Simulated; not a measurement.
## Phonon calculation of BaZrO3

- system: BaZrO3 (5 atoms in the cell)
- method: DFT, r2SCAN, PAW with the program's default frozen-core files, scalar-relativistic; harmonic phonons by finite displacements, no spin polarisation

The structure derives from an entry of the Crystallography Open Database. It belongs to a series of runs on one base structure; here: zone-centre phonons by PAW under 7 GPa. Figures and captions count atoms from 1; the log counts them from 0 in places.

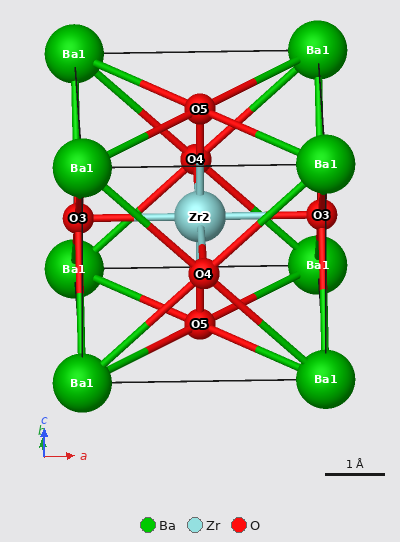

**Figure 1.** The input geometry (ball-and-stick view of the cell of the calculation, seen at an oblique angle; atoms are numbered from 1 in the order of the input).

## The input
```yaml
crystal:
  lattice:
    - [4.15021721443, 0.0, 0.0]
    - [0.0, 4.15021721443, 0.0]
    - [0.0, 0.0, 4.15021721443]
  atoms:
    - { symbol: Ba, position: [0.0, 0.0, 0.0] }
    - { symbol: Zr, position: [0.5, 0.5, 0.5] }
    - { symbol: O, position: [0.0, 0.5, 0.5] }
    - { symbol: O, position: [0.5, 0.0, 0.5] }
    - { symbol: O, position: [0.5, 0.5, 0.0] }
kpoints:
  mp_grid: { grid: [6, 6, 6] }
scf:
  occupations: { method: fixed }
hamiltonian:
  xc: r2scan
  pseudopotentials: { kind: paw }
phonons:
  supercell: [1, 1, 1]
```

Launch command:
```bash
dft run input.yaml --threads 1 --pin off --max-ram 3072MiB --backend cpu --events-out ev --progress --plain --runs-dir out
```

## Output
```
Engine: dft, x86_64-unknown-linux-gnu
Pseudopotentials: kind: paw
Pseudopotential: Ba, paw, valence charge 10, recommended cutoff 500 eV (meta_gga), Ba.paw
Pseudopotential: Zr, paw, valence charge 12, recommended cutoff 500 eV (meta_gga), Zr.paw
Pseudopotential: O, paw, valence charge 6, recommended cutoff 500 eV (meta_gga), O.paw
Functional definition: r2SCAN
  parameter k0 = 0.174
  parameter k1 = 0.065
  parameter a1 = 4.9479
  exchange = r2scan_x(k0 = k0, k1 = k1, a1 = a1)
  correlation = r2scan_c
Crystal: 5 atoms, lattice volume = 71.485 Å³
Basis set: ecut = 500 eV, 1839 PW (Γ), exchange–correlation on 256×256×256 points (512 copies of the dense FFT grid, shifted against one another)
Bands: 25, of which v1, the nominal top of the filled ones, is band 20 counted from 1 (19 counted from 0)
Symmetry: 48 space group operations
k-points: 20 of 216
Non-local potential: Ba, projectors of the file, l = 0: 3, l = 1: 2, l = 2: 2, l = 3: 2
Non-local potential: Zr, projectors of the file, l = 0: 3, l = 1: 2, l = 2: 2, l = 3: 2
Non-local potential: O, projectors of the file, l = 0: 2, l = 1: 2, l = 2: 1
PAW form: soft (Blöchl's): semilocal exchange-correlation on the pseudo side does not see the compensation charge
PAW frozen core: Ba, regenerated for the run's functional (the file was generated under x = pbe(κ = 0.804, μ = 0.2195149727645171), c = pbe(β = 0.06672455060314922))
PAW frozen core: Zr, regenerated for the run's functional (the file was generated under x = pbe(κ = 0.804, μ = 0.2195149727645171), c = pbe(β = 0.06672455060314922))
PAW frozen core: O, regenerated for the run's functional (the file was generated under x = pbe(κ = 0.804, μ = 0.2195149727645171), c = pbe(β = 0.06672455060314922))
PAW one-centre angular grid: Ba, 302 points (default); XC on 160 Gauss nodes
PAW one-centre angular grid: Zr, 590 points (default); XC on 160 Gauss nodes
PAW one-centre angular grid: O, 302 points (default); XC on 160 Gauss nodes
Initial density: superposition of atomic densities (neutral atoms: chi_scale 0, normalization atom), corrected by the library's trained network
Initial wavefunctions: pseudopotential atomic-orbital guess
Functional: x = r2scan, c = r2scan; τ floored in thin density (d = 2e-4 eV/Å³)
SCF iter   1: F=—  HF=-11875.241741 eV  |F-HF|=—  |Δ(HF+E_count)|=         —  Δρ=1.17e-2  dr2=1.24e-1  dr2_τ=2.49e-1  ethr=1.77e-3  ⟨swp⟩=4.4  Hψ=2178  notcnv=0  defer=39
preconditioner: auto → Resta (q_TF=auto, 2.477 Å⁻¹)  ε∞=3.4  [insulator: Δε(μ)=4.107 eV  Ē_g=17.318 eV  n_scr=18 (ndim 8)  ℏωp=27.1 eV  f_vac=0.000  ε∞_Penn≈3.4]
SCF iter   2: F=—  HF=-11875.364842 eV  |F-HF|=—  |Δ(HF+E_count)|=   1.23e-1  Δρ=5.56e-3  dr2=9.65e-3  dr2_τ=4.70e-3  ethr=3.11e-4  ⟨swp⟩=2.5  Hψ=1031  notcnv=0  defer=51
SCF iter   3: F=—  HF=-11875.363552 eV  |F-HF|=—  |Δ(HF+E_count)|=   1.29e-3  Δρ=2.27e-3  dr2=2.29e-3  dr2_τ=2.57e-4  ethr=2.41e-5  ⟨swp⟩=2.2  Hψ=927  notcnv=0  defer=55
SCF iter   4: F=—  HF=-11875.363167 eV  |F-HF|=—  |Δ(HF+E_count)|=   3.85e-4  Δρ=3.91e-4  dr2=5.55e-5  dr2_τ=1.23e-5  ethr=5.72e-6  ⟨swp⟩=2.2  Hψ=788  notcnv=0  defer=56
SCF iter   5: F=—  HF=-11875.363188 eV  |F-HF|=—  |Δ(HF+E_count)|=   2.07e-5  Δρ=8.67e-5  dr2=5.03e-6  dr2_τ=3.31e-7  ethr=1.39e-7  ⟨swp⟩=2.0  Hψ=793  notcnv=0  defer=51
SCF iter   6: F=—  HF=-11875.363189 eV  |F-HF|=—  |Δ(HF+E_count)|=   7.22e-7  Δρ=1.69e-5  dr2=2.01e-7  dr2_τ=2.10e-8  ethr=1.26e-8  ⟨swp⟩=2.0  Hψ=825  notcnv=0  defer=21
SCF iter   7: F=—  HF=-11875.363190 eV  |F-HF|=—  |Δ(HF+E_count)|=   1.69e-6  Δρ=2.74e-6  dr2=5.87e-9  dr2_τ=5.14e-10  ethr=5.03e-10  ⟨swp⟩=2.0  Hψ=769  notcnv=0  defer=20
SCF iter   8: F=—  HF=-11875.363190 eV  |F-HF|=—  |Δ(HF+E_count)|=  1.58e-10  Δρ=3.42e-7  dr2=7.32e-11  dr2_τ=7.41e-12  ethr=1.47e-11  ⟨swp⟩=2.2  Hψ=758  notcnv=0  defer=20
SCF iter   9: F=-11875.363190 eV  HF=-11875.363190 eV  |F-HF|=7.28e-12  |Δ(HF+E_count)|=  9.09e-12  Δρ=5.76e-8  dr2=2.52e-12  dr2_τ=1.18e-13  ethr=1.00e-12  ⟨swp⟩=10.9  Hψ=2852  notcnv=0
SCF 1 converged in 9 iterations: F = -11875.363190 eV  dr2 = 2.52e-12
  greatest PAW one-centre occupation: 0.992 electrons in one spin orbital (limit 2), on the Zr atom at site 1 (counted from 0), in its partial waves of l = 1
Initial density: handed on by an earlier stage of this run
Initial wavefunctions: those handed on with the density
iter 1 solved again at ethr=1.00e-12 eV; its pass at ethr=3.10e-3 eV (dr2=2.84e-12 eV) is discarded
SCF iter   1: F=—  HF=-11875.363190 eV  |F-HF|=—  |Δ(HF+E_count)|=         —  Δρ=5.75e-8  dr2=2.51e-12  dr2_τ=1.17e-13  ethr=1.00e-12  ⟨swp⟩=1.2  Hψ=1859  notcnv=0
preconditioner: auto → Resta (q_TF=auto, 2.477 Å⁻¹)  ε∞=3.5  [insulator: Δε(μ)=3.834 eV  Ē_g=17.197 eV  n_scr=18 (ndim 8)  ℏωp=27.1 eV  f_vac=0.000  ε∞_Penn≈3.5]
SCF iter   2: F=-11875.363190 eV  HF=-11875.363190 eV  |F-HF|=3.64e-12  |Δ(HF+E_count)|=  1.82e-12  Δρ=3.15e-8  dr2=5.45e-13  dr2_τ=9.82e-14  ethr=1.00e-12  ⟨swp⟩=3.9  Hψ=1604  notcnv=0
SCF 2 converged in 2 iterations: F = -11875.363190 eV  dr2 = 5.45e-13
Symmetry: 6 space group operations
k-points: 32 of 216 (time reversal used)
iter 1 solved again at ethr=1.85e-8 eV; its pass at ethr=3.10e-3 eV (dr2=7.40e-6 eV) is discarded
SCF iter   1: F=—  HF=-11875.363179 eV  |F-HF|=—  |Δ(HF+E_count)|=         —  Δρ=6.61e-5  dr2=7.80e-6  dr2_τ=2.69e-7  ethr=1.85e-8  ⟨swp⟩=3.0  Hψ=3747  notcnv=0  defer=80
preconditioner: auto → Resta (q_TF=auto, 2.477 Å⁻¹)  ε∞=3.5  [insulator: Δε(μ)=3.834 eV  Ē_g=17.199 eV  n_scr=18 (ndim 8)  ℏωp=27.1 eV  f_vac=0.000  ε∞_Penn≈3.5]
SCF iter   2: F=—  HF=-11875.363179 eV  |F-HF|=—  |Δ(HF+E_count)|=   3.30e-7  Δρ=3.52e-5  dr2=2.01e-6  dr2_τ=4.96e-8  ethr=1.85e-8  ⟨swp⟩=2.2  Hψ=1105  notcnv=0  defer=32
SCF iter   3: F=—  HF=-11875.363176 eV  |F-HF|=—  |Δ(HF+E_count)|=   2.60e-6  Δρ=9.88e-6  dr2=6.30e-8  dr2_τ=3.54e-9  ethr=5.02e-9  ⟨swp⟩=2.0  Hψ=1129  notcnv=0  defer=32
SCF iter   4: F=—  HF=-11875.363176 eV  |F-HF|=—  |Δ(HF+E_count)|=   2.57e-8  Δρ=1.54e-6  dr2=7.00e-10  dr2_τ=2.04e-10  ethr=1.57e-10  ⟨swp⟩=2.0  Hψ=1157  notcnv=0  defer=32
SCF iter   5: F=—  HF=-11875.363176 eV  |F-HF|=—  |Δ(HF+E_count)|=  5.18e-10  Δρ=4.71e-7  dr2=7.85e-11  dr2_τ=9.30e-12  ethr=1.75e-12  ⟨swp⟩=2.0  Hψ=1396  notcnv=0  defer=32
SCF iter   6: F=—  HF=-11875.363176 eV  |F-HF|=—  |Δ(HF+E_count)|=  2.55e-11  Δρ=3.37e-7  dr2=6.34e-11  dr2_τ=9.26e-12  ethr=1.00e-12  ⟨swp⟩=2.1  Hψ=1047  notcnv=0  defer=32
SCF iter   7: F=-11875.363176 eV  HF=-11875.363176 eV  |F-HF|=3.64e-12  |Δ(HF+E_count)|=  1.46e-11  Δρ=3.24e-8  dr2=2.84e-13  dr2_τ=6.29e-14  ethr=1.00e-12  ⟨swp⟩=4.9  Hψ=3946  notcnv=0
SCF 3 converged in 7 iterations: F = -11875.363176 eV  dr2 = 2.84e-13
iter 1 solved again at ethr=7.31e-8 eV; its pass at ethr=3.10e-3 eV (dr2=2.92e-5 eV) is discarded
SCF iter   1: F=—  HF=-11875.363165 eV  |F-HF|=—  |Δ(HF+E_count)|=         —  Δρ=1.79e-4  dr2=2.71e-5  dr2_τ=3.32e-6  ethr=7.31e-8  ⟨swp⟩=3.0  Hψ=4105  notcnv=0  defer=83
SCF iter   2: F=—  HF=-11875.363159 eV  |F-HF|=—  |Δ(HF+E_count)|=   6.11e-6  Δρ=8.69e-5  dr2=5.93e-6  dr2_τ=2.96e-7  ethr=6.77e-8  ⟨swp⟩=2.7  Hψ=1330  notcnv=0  defer=36
SCF iter   3: F=—  HF=-11875.363157 eV  |F-HF|=—  |Δ(HF+E_count)|=   1.70e-6  Δρ=1.68e-5  dr2=9.92e-8  dr2_τ=8.92e-9  ethr=1.48e-8  ⟨swp⟩=2.0  Hψ=1221  notcnv=0  defer=33
SCF iter   4: F=—  HF=-11875.363157 eV  |F-HF|=—  |Δ(HF+E_count)|=   1.41e-7  Δρ=1.95e-6  dr2=1.42e-9  dr2_τ=5.76e-10  ethr=2.48e-10  ⟨swp⟩=2.0  Hψ=1370  notcnv=0  defer=33
SCF iter   5: F=—  HF=-11875.363157 eV  |F-HF|=—  |Δ(HF+E_count)|=   1.13e-9  Δρ=7.96e-7  dr2=2.59e-10  dr2_τ=3.84e-11  ethr=3.54e-12  ⟨swp⟩=2.0  Hψ=1393  notcnv=0  defer=33
SCF iter   6: F=—  HF=-11875.363157 eV  |F-HF|=—  |Δ(HF+E_count)|=  8.19e-11  Δρ=6.16e-7  dr2=2.06e-10  dr2_τ=3.09e-11  ethr=1.00e-12  ⟨swp⟩=2.0  Hψ=1253  notcnv=0  defer=33
SCF iter   7: F=—  HF=-11875.363157 eV  |F-HF|=—  |Δ(HF+E_count)|=  3.09e-11  Δρ=2.50e-7  dr2=3.35e-11  dr2_τ=1.27e-12  ethr=1.00e-12  ⟨swp⟩=1.1  Hψ=773  notcnv=0  defer=33
SCF iter   8: F=-11875.363157 eV  HF=-11875.363157 eV  |F-HF|=9.09e-12  |Δ(HF+E_count)|=  3.64e-12  Δρ=5.81e-8  dr2=1.99e-12  dr2_τ=8.17e-14  ethr=1.00e-12  ⟨swp⟩=5.9  Hψ=3628  notcnv=0
SCF 4 converged in 8 iterations: F = -11875.363157 eV  dr2 = 1.99e-12
Symmetry: 2 space group operations
k-points: 68 of 216 (time reversal used)
iter 1 solved again at ethr=2.26e-8 eV; its pass at ethr=3.10e-3 eV (dr2=9.03e-6 eV) is discarded
SCF iter   1: F=—  HF=-11875.363168 eV  |F-HF|=—  |Δ(HF+E_count)|=         —  Δρ=1.01e-4  dr2=4.86e-6  dr2_τ=9.31e-7  ethr=2.26e-8  ⟨swp⟩=2.8  Hψ=7241  notcnv=0  defer=105
SCF iter   2: F=—  HF=-11875.363169 eV  |F-HF|=—  |Δ(HF+E_count)|=   7.47e-7  Δρ=5.13e-5  dr2=1.26e-6  dr2_τ=7.77e-8  ethr=1.21e-8  ⟨swp⟩=2.2  Hψ=2400  notcnv=0  defer=68
SCF iter   3: F=—  HF=-11875.363169 eV  |F-HF|=—  |Δ(HF+E_count)|=   3.20e-7  Δρ=1.01e-5  dr2=3.56e-8  dr2_τ=2.55e-9  ethr=3.15e-9  ⟨swp⟩=2.0  Hψ=2606  notcnv=0  defer=68
SCF iter   4: F=—  HF=-11875.363169 eV  |F-HF|=—  |Δ(HF+E_count)|=   2.95e-8  Δρ=2.39e-6  dr2=3.29e-9  dr2_τ=1.99e-10  ethr=8.89e-11  ⟨swp⟩=2.2  Hψ=2751  notcnv=0  defer=68
SCF iter   5: F=—  HF=-11875.363169 eV  |F-HF|=—  |Δ(HF+E_count)|=   2.43e-9  Δρ=3.92e-7  dr2=5.98e-11  dr2_τ=8.38e-12  ethr=8.23e-12  ⟨swp⟩=2.0  Hψ=2821  notcnv=0  defer=68
SCF iter   6: F=—  HF=-11875.363169 eV  |F-HF|=—  |Δ(HF+E_count)|=  2.73e-11  Δρ=3.42e-7  dr2=6.57e-11  dr2_τ=8.42e-12  ethr=1.00e-12  ⟨swp⟩=6.9  Hψ=8890  notcnv=0
SCF iter   7: F=-11875.363169 eV  HF=-11875.363169 eV  |F-HF|=3.64e-12  |Δ(HF+E_count)|=  1.64e-11  Δρ=3.93e-8  dr2=8.49e-13  dr2_τ=1.47e-13  ethr=1.00e-12  ⟨swp⟩=5.1  Hψ=8195  notcnv=0
SCF 5 converged in 7 iterations: F = -11875.363169 eV  dr2 = 8.49e-13
SCF converged after 2 iterations
Free energy (F): -11875.363190 eV
Harris-Foulkes:  -11875.363190 eV  (|F-HF|=3.64e-12)
Internal energy: -11875.363190 eV  (E = F + TS)
E sigma→0 (E₀):  -11875.363190 eV
Fermi energy:    9.914295 eV
--- Per-component energies (eV) ---
  E_band       = -103.093587
  E_kinetic    = 1040.590653
  E_local      = -1907.301831  (includes V_loc(G=0)·N_el)
  E_nonlocal   = 272.502574
  E_hartree    = 680.252285
  E_xc         = -539.619843
  E_vxc        = -684.735298  (∫ρ·V_xc dr)
  E_paw        = -8701.131246  (= ΣΔE_a)
  E_vpaw       = -224.916824  (= ΣTr[D̂ρ^β])
  E_aug_tail   = 0.002878  (compensation charges beyond the density's cutoff)
  E_vtau       = 40.259687  (kinetic-family band-sum trace: ∫τ·v_τ [+ j·A + Jᵃ·Aᵃ] dr)
  E_ewald      = -2720.468512
  E_core_change = -0.190148  (= ΣΔE_core)
  E_smearing   = -0.000000  (= −TS)
  E_closure    = 0.000000  (closes the sum)
  Σ components = -11875.363190   (vs F -11875.363190, Δ=0.00e0)
--- Forces (eV/Å), atoms counted from 1 ---
  atom   1  Ba    -0.00000000     0.00000000    -0.00000000
  atom   2  Zr     0.00000000    -0.00000000     0.00000000
  atom   3  O      0.00000000    -0.00000000    -0.00000000
  atom   4  O      0.00000000    -0.00000000    -0.00000000
  atom   5  O      0.00000000    -0.00000000    -0.00000000
  max |Σ_I F_I| component: 1.14e-28 eV/Å
--- Band table (eV; the first three rows and the last of 20) ---
  k-point 0: bands = ["-38.3564", "-15.8468", "-15.8445", "-15.8445", "-15.8445", "-7.4383", "-7.2303", "-7.2303", "-0.5942", "-0.5942", "-0.5942", "8.5127", "8.5127", "8.5127", "8.8424", "8.8424", "8.8424", "9.7368", "9.7368", "9.7368", "13.7481", "13.7481", "13.7481", "15.2175", "15.2175"]
  k-point 1: bands = ["-38.3553", "-16.0274", "-15.8423", "-15.8423", "-15.7297", "-7.4588", "-7.2248", "-6.9943", "-0.5742", "-0.5742", "-0.5408", "8.0468", "8.4100", "8.4100", "8.6153", "8.6153", "8.6604", "9.0685", "9.6528", "9.6528", "13.8341", "14.3640", "14.3640", "15.6518", "15.6768"]
  k-point 2: bands = ["-38.3532", "-16.2197", "-15.8381", "-15.8381", "-15.6598", "-7.5835", "-7.2137", "-6.4043", "-0.5337", "-0.5337", "-0.4351", "6.8010", "8.1443", "8.1443", "8.2846", "8.2846", "8.3381", "8.3795", "9.5466", "9.5466", "14.0268", "15.6302", "15.6302", "16.5667", "16.7510"]
  k-point 19: bands = ["-38.3438", "-16.1556", "-16.1556", "-16.1556", "-15.6859", "-6.1131", "-6.1131", "-6.1131", "-1.1399", "-1.1399", "-1.1399", "6.0108", "6.0108", "6.4247", "7.3930", "7.3930", "7.3930", "9.9143", "9.9143", "9.9143", "16.7439", "16.7439", "16.7439", "17.7356", "17.7356"]
--- Phonons: 3 displaced members + reference (amplitude 0.0025 Å, Σ member SCF iterations 22) ---
  symmetry images taken by strict's conditions (phonons.symmetry_images: auto; settled by no image being taken that strict refuses)
  ASR residual: 2.844e-4 → 0.000e0 eV/Å²; symmetrization residual: 1.355e-4 eV/Å²
  largest component of a force at the reference: 4.8e-29 eV/Å
  ASR residual per site (eV/Å²): 2.84e-4 1.17e-4 1.37e-4 1.37e-4 1.37e-4
  Γ frequencies (cm⁻¹): 0.00 0.00 0.00 120.56 120.56 120.56 191.38 191.38 191.38 204.17 204.17 204.17 546.35 546.35 546.35
  density of states and harmonic sums: on the 15×15×15 q-mesh, interpolated from the force constants of a 1×1×1 supercell (no non-analytic term)
  largest difference from the sums on the solved wave vectors: F 4.57e-1 eV, S 7.15e-4 and C_V 2.58e-4 eV/K
  zero-point energy: 0.219889 eV/cell   skipped modes (ω ≤ 0): 3   left out of the sums: 5.93e-5 of the cell's modes: C_V's classical limit lies that fraction below 3 k_B per atom; for a crystal, a wire or a layer, F and S can be off by more, and a phonons.interpolated_qmesh denser along its periods is the remedy for the sampling
```

## Summary

| quantity | value |
| --- | --- |
| outcome | converged |
| space group (tolerance 0.01 Å) | Pm-3m (221) |
| electrons treated | 40 |
| free energy | −11875.3632 eV |
| Fermi energy | 9.914 eV |
| gap on the k-point mesh | 3.83 eV |
| largest force (length of the vector) | under 0.001 eV/Å |
| hardware | 1 thread of Intel Xeon (Sapphire Rapids), 64 GiB of memory available, shared host |
| wall time | 76 s |
| peak memory | 1.5 GiB |
